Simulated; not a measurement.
# Single-point calculation, with input and output: GaH$_{4}$ClO$_{2}$

GaH$_{4}$ClO$_{2}$, computed with RKS PBE0-D4/def2-TZVPP.

The geometry is a transition state. The reaction was set up to form Ga1–H6 and Cl2–H5 and to break Ga1–Cl2 and H5–H6 (atoms counted from 1 in the order of the input); sticks are drawn by distance alone. The geometry comes from this level: PBE0-D4/def2-TZVP.

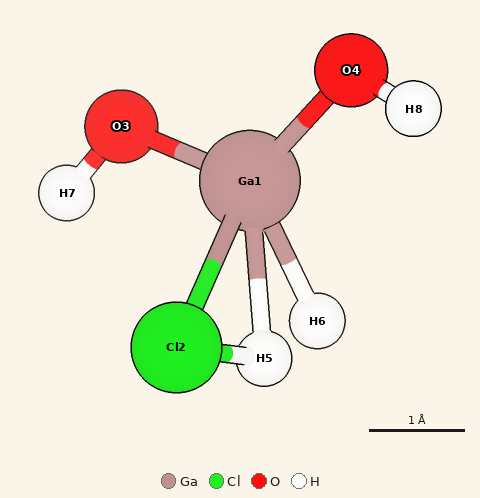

The structure (ball-and-stick view, seen at an oblique angle; atoms are numbered from 1 in the order of the input). Sticks mark near contacts. Bond lengths as drawn: Cl–Ga 2.51 Å, Cl–H 1.52 Å, Ga–H 1.70 to 1.92 Å, Ga–O 1.77 Å and H–O 0.96 Å.

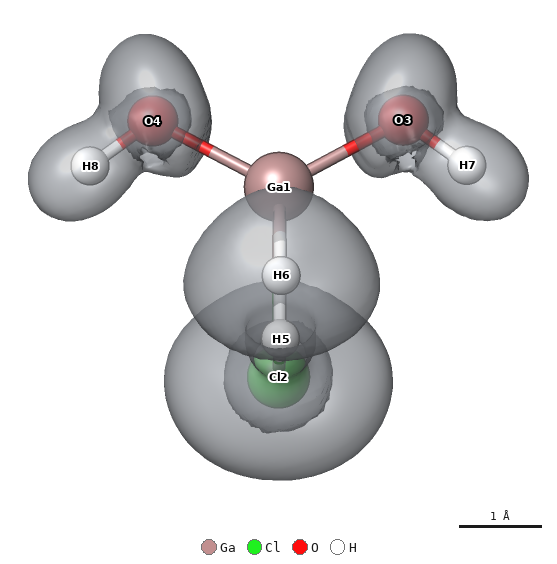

Isosurface of the electron localisation function at 0.75 (grey), seen face on. Core shells and regions of very low density are left out. Values along some short contacts: Ga–O (1.77 Å): the ELF peaks at about 0.85 in the valence shell of O, 0.6 Å from its nucleus, and is about 0.30 at the midpoint. Ga–Cl (2.51 Å): the ELF peaks at about 0.85 in the valence shell of Cl, 0.8 Å from its nucleus, and is about 0.40 at the midpoint (ionic bonding with no shared pair).

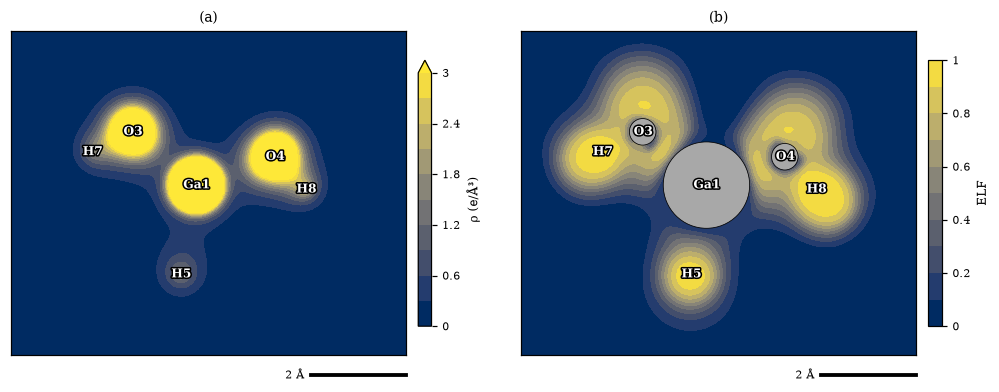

(a) total electron density; (b) ELF on the plane of atoms Ga1, O4 and H8. Grey discs, where drawn, cover atomic cores. The section cuts through Ga, O and H sites. Ga–O (1.77 Å): ρ is about 0.95 e/Å³ halfway; the ELF peaks at about 0.85 in the valence shell of O, 0.6 Å from its nucleus, and is about 0.30 at the midpoint. O–H (0.96 Å): ρ is about 3.8 e/Å³ halfway, with its minimum of 2.5 e/Å³ about 0.8 Å from O; the ELF climbs to about 1 towards the hydrogen, as it does in any bond to H (a covalent bond by its length).

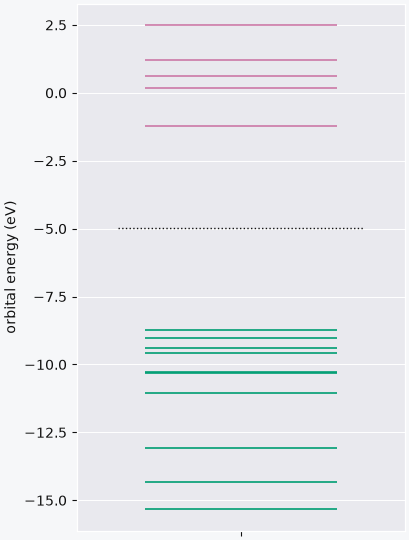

Orbital energies near the frontier; the dotted line parts filled from empty levels, and levels within 0.02 eV of each other stand side by side. Highest filled −8.73 eV, lowest empty −1.22 eV, 7.51 eV apart.

The input and output of the run follow.

**Input file**
```yaml
crystal:
  periodic: [false, false, false]
  atoms:
    - {symbol: Ga, position_ang: [-0.367671, 0.052630, -0.123032]}
    - {symbol: Cl, position_ang: [1.899859, -0.939339, 0.268578]}
    - {symbol: O, position_ang: [-0.564906, 0.487424, -1.825885]}
    - {symbol: O, position_ang: [-1.615530, -0.890312, 0.702433]}
    - {symbol: H, position_ang: [1.315187, 0.374291, 0.748548]}
    - {symbol: H, position_ang: [0.512214, 1.146584, 0.841423]}
    - {symbol: H, position_ang: [0.204566, 0.912113, -2.210220]}
    - {symbol: H, position_ang: [-1.383820, -1.143292, 1.598255]}
basis:
  gaussian: {orbitals: def2-TZVPP}
hamiltonian: {xc: pbe0, dispersion: d4}
output: {orbitals: {seedname: orbitals}}
```

Command:
```bash
dft run in.yaml --threads 4 --pin off --events-out ev --progress --plain --max-ram 9574MiB
```

**Output**
```
Functional definition: PBE0
  name "PBE0"
  cite "Adamo & Barone, J. Chem. Phys. 110, 6158 (1999) doi:10.1063/1.478522"
  cite "Perdew, Burke & Ernzerhof, Phys. Rev. Lett. 77, 3865 (1996) doi:10.1103/PhysRevLett.77.3865"
  parent pbe
  parameter a = 0.25
  parameter kappa = 0.804
  parameter beta = 0.06672455060314922
  exchange = (1 - a)*pbe_x(kappa = kappa, mu = beta*pi^2/3) + a*exact_x
  correlation = pbe_c(beta = beta)
1276 factors; their error is unknown
mean field evaluation 1: about -69037.3658 eV, gradient 8.1e1 eV
mean field evaluation 2: about -68998.6411 eV, gradient 1.6e2 eV
mean field evaluation 4: about -69047.6405 eV, gradient 6.1e0 eV
mean field evaluation 8: about -69047.9275 eV, gradient 3.0e-1 eV
mean field evaluation 16: about -69047.9276 eV, gradient 3.0e-5 eV
mean field -69047.92762049 eV, -2537.4645376868 hartree, gradient 3.0e-5 eV, S^2 0.000000; 0 other end points of the search recorded, 0 dependent functions left out
reference -69047.92764977 eV, -2537.4645387627 hartree; 34, 34 occupied and 174, 174 virtual orbitals, 1276 factors
Total energy: -69048.06689771 eV, -2537.4696560302 hartree
```

**Results in brief**

```csv
quantity,value
outcome,converged
total energy,−69048.0669 eV
mean-field energy,−69047.9276 eV
dispersion energy,−0.1392 eV
SCF solution under orbital rotations,stable
HOMO,−8.73 eV
LUMO,−1.22 eV
hardware,"4 threads of Arm Neoverse V1, 23 GiB of memory available, shared host"
wall time,2.6 s (CPU time 9.5 s)
peak memory,0.51 GiB
```
